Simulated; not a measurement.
**CH₇GaSSi: one molecule under many settings**

How do the results and run time of CH₇GaSSi respond when the settings are drawn wide?

Program: an electronic-structure code, Gaussian basis. Level of theory: the settings change from run to run. These are calculated values, not measurements.

## (1) The molecule

The geometry comes from an earlier relaxation with PBE0-D4 in a triple-zeta def2 set; it is a stationary point, not always the lowest conformer.

SMILES `S[SiH2][CH2][GaH2]`, 11 atoms, charge 0, spin multiplicity 1.

Atoms are counted from 1 here; the program's logs count them from 0.

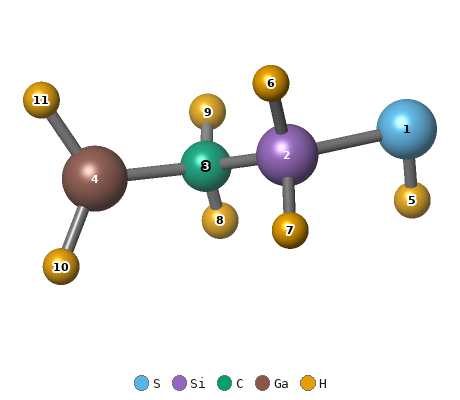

The geometry (sulfur blue, silicon purple, carbon teal, gallium brown, hydrogen amber); atoms are numbered from 1 in the order of the file.

## (2) rPW86-PBE/def2-TZVPD

Options: rVV10 dispersion.

Contents of in.yaml:

```yaml
crystal:
  periodic: [false, false, false]
  atoms:
    - {symbol: S, position_ang: [-1.339217, 2.640012, 0.423698]}
    - {symbol: Si, position_ang: [0.131722, 1.080626, 0.417552]}
    - {symbol: C, position_ang: [-0.478056, -0.538628, -0.257996]}
    - {symbol: Ga, position_ang: [0.828589, -2.005601, -0.085125]}
    - {symbol: H, position_ang: [-1.489079, 2.653469, -0.911802]}
    - {symbol: H, position_ang: [0.503580, 0.960365, 1.851861]}
    - {symbol: H, position_ang: [1.330371, 1.517198, -0.348909]}
    - {symbol: H, position_ang: [-0.714732, -0.399250, -1.317663]}
    - {symbol: H, position_ang: [-1.394129, -0.807058, 0.276379]}
    - {symbol: H, position_ang: [1.865987, -2.262427, -1.235197]}
    - {symbol: H, position_ang: [0.820366, -2.895706, 1.207704]}
basis:
  gaussian: {orbitals: def2-TZVPD}
hamiltonian: {xc: {name: rPW86-PBE}, dispersion: rvv10}
output: {forces: true}
```

Started as:

```
$ dft run in.yaml --threads 4 --pin off --events-out ev --progress --plain --max-ram 10444MiB
```

The log of the run, cut to the lines that bear on the results:

```text
Functional definition: rPW86-PBE+rVV10
  name "rPW86-PBE+rVV10"
  cite "Murray, Lee & Langreth, J. Chem. Theory Comput. 5, 2754 (2009) doi:10.1021/ct900365q"
  cite "Perdew, Burke & Ernzerhof, Phys. Rev. Lett. 77, 3865 (1996) doi:10.1103/PhysRevLett.77.3865"
  cite "Vydrov & Van Voorhis, J. Chem. Phys. 133, 244103 (2010) doi:10.1063/1.3521275"
  cite "Sabatini, Gorni & de Gironcoli, Phys. Rev. B 87, 041108(R) (2013) doi:10.1103/PhysRevB.87.041108"
  parent "pbe"
[...]
1475 factors; their error is unknown
[...]
mean field -72278.59742011 eV, -2656.1894629960 hartree, gradient 1.5e-5 eV, S^2 0.000000; 0 other end points of the search recorded, 0 dependent functions left out
[...]
reference -72278.59759308 eV, -2656.1894693525 hartree; 37, 37 occupied and 206, 206 virtual orbitals, 1475 factors
Total energy: -72278.59759308 eV, -2656.1894693525 hartree
Atom 0 at    -1.339217     2.640012     0.423698 Å, force    -0.209296     0.252011     0.252393 eV/Å
Atom 1 at     0.131722     1.080626     0.417552 Å, force     0.243158    -0.001149     0.060909 eV/Å
Atom 2 at    -0.478056    -0.538628    -0.257996 Å, force    -0.136703    -0.009487    -0.054204 eV/Å
Atom 3 at     0.828589    -2.005601    -0.085125 Å, force     0.103246    -0.145982     0.002559 eV/Å
Atom 4 at    -1.489079     2.653469    -0.911802 Å, force    -0.035538     0.014323    -0.247227 eV/Å
Atom 5 at     0.503580     0.960365     1.851861 Å, force     0.017511    -0.002477     0.087134 eV/Å
Atom 6 at     1.330371     1.517198    -0.348909 Å, force     0.079169     0.020592    -0.044585 eV/Å
Atom 7 at    -0.714732    -0.399250    -1.317663 Å, force    -0.032308     0.007488    -0.137819 eV/Å
Atom 8 at    -1.394129    -0.807058     0.276379 Å, force    -0.118318    -0.049408     0.063473 eV/Å
Atom 9 at     1.865987    -2.262427    -1.235197 Å, force     0.086676    -0.018215    -0.088715 eV/Å
Atom 10 at     0.820366    -2.895706     1.207704 Å, force     0.002401    -0.067696     0.106081 eV/Å
Dipole moment:    -0.063669    -0.200344    -0.225649 e Å
```

Run time: 4.4 s. Hardware: 4 threads of AMD EPYC 9R45, shared host; peak memory 0.48 GiB.

Largest force 0.414 eV/Å, dipole 1.48 D.

## (3) B2GP-PLYP/def2-SVPD

Set apart from the defaults: the search for lower states set to full.

in.yaml, as its differences from that of step 2:

```diff
@@ -15,4 +15,4 @@
 basis:
-  gaussian: {orbitals: def2-TZVPD}
-hamiltonian: {xc: {name: rPW86-PBE}, dispersion: rvv10}
-output: {forces: true}
+  gaussian: {orbitals: def2-SVPD}
+hamiltonian: {xc: {name: B2GP-PLYP}}
+scf: {lower_state_search: full}
```

Launched as before.

The log of the run, cut to the lines that bear on the results:

```text
Functional definition: B2GP-PLYP
  name "B2GP-PLYP"
  cite "Karton, Tarnopolsky, Lamère, Schatz & Martin, J. Phys. Chem. A 112, 12868 (2008) doi:10.1021/jp801805p"
  cite "Becke, Phys. Rev. A 38, 3098 (1988) doi:10.1103/PhysRevA.38.3098"
  cite "Lee, Yang & Parr, Phys. Rev. B 37, 785 (1988) doi:10.1103/PhysRevB.37.785"
[...]
1597 factors; integrals over basis functions are off by at most 1.2e-3 eV
[...]
mean field -72197.23812921 eV, -2653.1995642027 hartree, gradient 2.3e-6 eV, S^2 0.000000; 0 other end points of the search recorded, 0 dependent functions left out
20 core orbitals not correlated: weight in the atoms' cores, before any rotation towards them, 1.000 or more for the frozen orbitals, at most 0.000 for the correlated occupied ones
reference -72197.23829268 eV, -2653.1995702103 hartree; 17, 17 occupied and 128, 128 virtual orbitals, 1597 factors
second order -19.76120201 eV of doubles, -0.00000000 eV of singles
Total energy: -72204.35232541 eV, -2653.4610060909 hartree
```

It took 1.8 s on 4 threads of AMD EPYC 9R45, shared host; peak memory 0.49 GiB.

## (4) B2GP-PLYP/def2-TZVPP

Set apart from the defaults: atoms shaken by 0.03 Å.

Contents of in.yaml:

```yaml
crystal:
  periodic: [false, false, false]
  atoms:
    - {symbol: S, position_ang: [-1.314940, 2.627904, 0.476162]}
    - {symbol: Si, position_ang: [0.119579, 1.102756, 0.381932]}
    - {symbol: C, position_ang: [-0.455044, -0.548048, -0.237582]}
    - {symbol: Ga, position_ang: [0.805268, -2.044452, -0.115435]}
    - {symbol: H, position_ang: [-1.544408, 2.633532, -0.890198]}
    - {symbol: H, position_ang: [0.545893, 0.931793, 1.875684]}
    - {symbol: H, position_ang: [1.373186, 1.493220, -0.390853]}
    - {symbol: H, position_ang: [-0.700107, -0.397287, -1.333436]}
    - {symbol: H, position_ang: [-1.416001, -0.846326, 0.219521]}
    - {symbol: H, position_ang: [1.880076, -2.271148, -1.171389]}
    - {symbol: H, position_ang: [0.860268, -2.905940, 1.197924]}
basis:
  gaussian: {orbitals: def2-TZVPP}
hamiltonian: {xc: {name: B2GP-PLYP}}
```

Launched as before.

The log of the run, cut to the lines that bear on the results:

```text
Functional definition: B2GP-PLYP
  name "B2GP-PLYP"
  cite "Karton, Tarnopolsky, Lamère, Schatz & Martin, J. Phys. Chem. A 112, 12868 (2008) doi:10.1021/jp801805p"
  cite "Becke, Phys. Rev. A 38, 3098 (1988) doi:10.1103/PhysRevA.38.3098"
  cite "Lee, Yang & Parr, Phys. Rev. B 37, 785 (1988) doi:10.1103/PhysRevB.37.785"
[...]
1514 factors; integrals over basis functions are off by at most 1.2e-3 eV
[...]
mean field -72211.26941593 eV, -2653.7152044789 hartree, gradient 8.6e-6 eV, S^2 0.000000; 0 other end points of the search recorded, 0 dependent functions left out
20 core orbitals not correlated: weight in the atoms' cores, before any rotation towards them, 1.000 or more for the frozen orbitals, at most 0.000 for the correlated occupied ones
reference -72211.26956397 eV, -2653.7152099195 hartree; 17, 17 occupied and 224, 224 virtual orbitals, 1514 factors
second order -22.69328023 eV of doubles, -0.00000000 eV of singles
Total energy: -72219.43914485 eV, -2654.0154364794 hartree
```

Run time: 2.6 s. Hardware: 4 threads of AMD EPYC 9R45, shared host; peak memory 0.73 GiB.

## (5) B97/cc-pVDZ

Options: charge +1, multiplicity 2, restricted open-shell orbitals, atoms shaken by 0.15 Å.

Contents of in.yaml:

```yaml
crystal:
  periodic: [false, false, false]
  atoms:
    - {symbol: S, position_ang: [-1.232191, 2.914459, 0.467375]}
    - {symbol: Si, position_ang: [0.157309, 1.121164, 0.300339]}
    - {symbol: C, position_ang: [-0.342757, -0.733725, -0.003928]}
    - {symbol: Ga, position_ang: [0.916216, -1.973647, -0.038752]}
    - {symbol: H, position_ang: [-1.366939, 2.672435, -0.944452]}
    - {symbol: H, position_ang: [0.476678, 1.128740, 1.951319]}
    - {symbol: H, position_ang: [1.462400, 1.487210, -0.494061]}
    - {symbol: H, position_ang: [-0.527321, -0.467763, -1.272476]}
    - {symbol: H, position_ang: [-1.248055, -0.753627, 0.115989]}
    - {symbol: H, position_ang: [1.981855, -2.146174, -1.262194]}
    - {symbol: H, position_ang: [0.781199, -2.733615, 1.469369]}
basis:
  gaussian: {orbitals: cc-pVDZ}
total_charge: 1
magnetization: {spin_polarized: false, initial_magnetization: 1}
hamiltonian: {xc: {name: B97}}
output: {forces: true}
```

Same command.

The log of the run, cut to the lines that bear on the results:

```text
Functional definition: B97
  name "B97"
  cite "Becke, J. Chem. Phys. 107, 8554 (1997) doi:10.1063/1.475007"
[...]
      + integral(e_c_pw_opposite_spin*poly(b97_u_opposite, cos0, cos1, cos2))
1131 factors; integrals over basis functions are off by at most 1.7e-3 eV
[...]
mean field -72223.96496967 eV, -2654.1817574735 hartree, gradient 2.3e-5 eV, S^2 0.750000; 6 other end points of the search recorded, 0 dependent functions left out
[...]
reference -72223.96499952 eV, -2654.1817585705 hartree; 37, 36 occupied and 75, 76 virtual orbitals, 1131 factors
Total energy: -72223.96499952 eV, -2654.1817585705 hartree
Atom 0 at    -1.232191     2.914459     0.467375 Å, force     0.332892    -1.449543    -2.414627 eV/Å
Atom 1 at     0.157309     1.121164     0.300339 Å, force     1.998457    -0.302045     3.883996 eV/Å
Atom 2 at    -0.342757    -0.733725    -0.003928 Å, force     6.107829     6.595428    -6.039686 eV/Å
Atom 3 at     0.916216    -1.973647    -0.038752 Å, force     3.748010    -3.503037    -0.189102 eV/Å
Atom 4 at    -1.366939     2.672435    -0.944452 Å, force    -0.371074     0.824546     1.277655 eV/Å
Atom 5 at     0.476678     1.128740     1.951319 Å, force    -0.142111     0.095201    -2.199491 eV/Å
Atom 6 at     1.462400     1.487210    -0.494061 Å, force    -1.200058    -0.026053     0.372664 eV/Å
Atom 7 at    -0.527321    -0.467763    -1.272476 Å, force     0.839238    -1.224067     2.284550 eV/Å
Atom 8 at    -1.248055    -0.753627     0.115989 Å, force   -10.930776    -1.006602     2.803658 eV/Å
Atom 9 at     1.981855    -2.146174    -1.262194 Å, force    -0.543453    -0.067347     0.947715 eV/Å
Atom 10 at     0.781199    -2.733615     1.469369 Å, force     0.161048     0.063520    -0.727331 eV/Å
Dipole moment:    -0.363461     0.407081    -0.327724 e Å
```

It took 8 s on 4 threads of AMD EPYC 9R45, shared host; peak memory 0.55 GiB.

Largest force 11.329 eV/Å.

## (6) B2PLYP/def2-TZVP

This run has a point charge of -1.00 e beside it.

Contents of in.yaml:

```yaml
crystal:
  periodic: [false, false, false]
  atoms:
    - {symbol: S, position_ang: [-1.339217, 2.640012, 0.423698]}
    - {symbol: Si, position_ang: [0.131722, 1.080626, 0.417552]}
    - {symbol: C, position_ang: [-0.478056, -0.538628, -0.257996]}
    - {symbol: Ga, position_ang: [0.828589, -2.005601, -0.085125]}
    - {symbol: H, position_ang: [-1.489079, 2.653469, -0.911802]}
    - {symbol: H, position_ang: [0.503580, 0.960365, 1.851861]}
    - {symbol: H, position_ang: [1.330371, 1.517198, -0.348909]}
    - {symbol: H, position_ang: [-0.714732, -0.399250, -1.317663]}
    - {symbol: H, position_ang: [-1.394129, -0.807058, 0.276379]}
    - {symbol: H, position_ang: [1.865987, -2.262427, -1.235197]}
    - {symbol: H, position_ang: [0.820366, -2.895706, 1.207704]}
basis:
  gaussian: {orbitals: def2-TZVP, point_charges: [{charge: -1.00, position_ang: [4.683, 0.218, 0.603]}]}
hamiltonian: {xc: {name: B2PLYP}}
output: {forces: true}
```

Launched as before.

The log of the run, cut to the lines that bear on the results:

```text
Functional definition: B2PLYP
  name "B2PLYP"
  cite "Grimme, J. Chem. Phys. 124, 034108 (2006) doi:10.1063/1.2148954"
  cite "Becke, Phys. Rev. A 38, 3098 (1988) doi:10.1103/PhysRevA.38.3098"
  cite "Lee, Yang & Parr, Phys. Rev. B 37, 785 (1988) doi:10.1103/PhysRevB.37.785"
[...]
1306 factors; integrals over basis functions are off by at most 1.2e-3 eV
[...]
mean field -72219.65484175 eV, -2654.0233631940 hartree, gradient 4.9e-6 eV, S^2 0.000000; 0 other end points of the search recorded, 0 dependent functions left out
20 core orbitals not correlated: weight in the atoms' cores, before any rotation towards them, 1.000 or more for the frozen orbitals, at most 0.000 for the correlated occupied ones
reference -72219.65504261 eV, -2654.0233705755 hartree; 17, 17 occupied and 158, 158 virtual orbitals, 1306 factors
second order -23.12344563 eV of doubles, -0.00000000 eV of singles
[...]
Atom 1 at     0.131722     1.080626     0.417552 Å, force     0.984663    -0.142519     0.115327 eV/Å
Atom 2 at    -0.478056    -0.538628    -0.257996 Å, force    -0.325850     0.033617    -0.004599 eV/Å
Atom 3 at     0.828589    -2.005601    -0.085125 Å, force     0.704018     0.061051     0.013079 eV/Å
Atom 4 at    -1.489079     2.653469    -0.911802 Å, force    -0.003862     0.029226     0.071428 eV/Å
Atom 5 at     0.503580     0.960365     1.851861 Å, force    -0.174036     0.031366    -0.131861 eV/Å
Atom 6 at     1.330371     1.517198    -0.348909 Å, force    -0.287224    -0.003462     0.080487 eV/Å
Atom 7 at    -0.714732    -0.399250    -1.317663 Å, force    -0.005652    -0.018420     0.036609 eV/Å
Atom 8 at    -1.394129    -0.807058     0.276379 Å, force    -0.011631    -0.009166    -0.051850 eV/Å
Atom 9 at     1.865987    -2.262427    -1.235197 Å, force    -0.227689    -0.111562     0.000640 eV/Å
Atom 10 at     0.820366    -2.895706     1.207704 Å, force    -0.122231    -0.043126    -0.026405 eV/Å
Dipole moment:     0.347370    -0.247193    -0.225669 e Å
```

It took 4 s on 4 threads of AMD EPYC 9R45, shared host; peak memory 0.66 GiB.

Largest force 1.002 eV/Å, dipole 2.32 D.

[end of part 1 of 2]
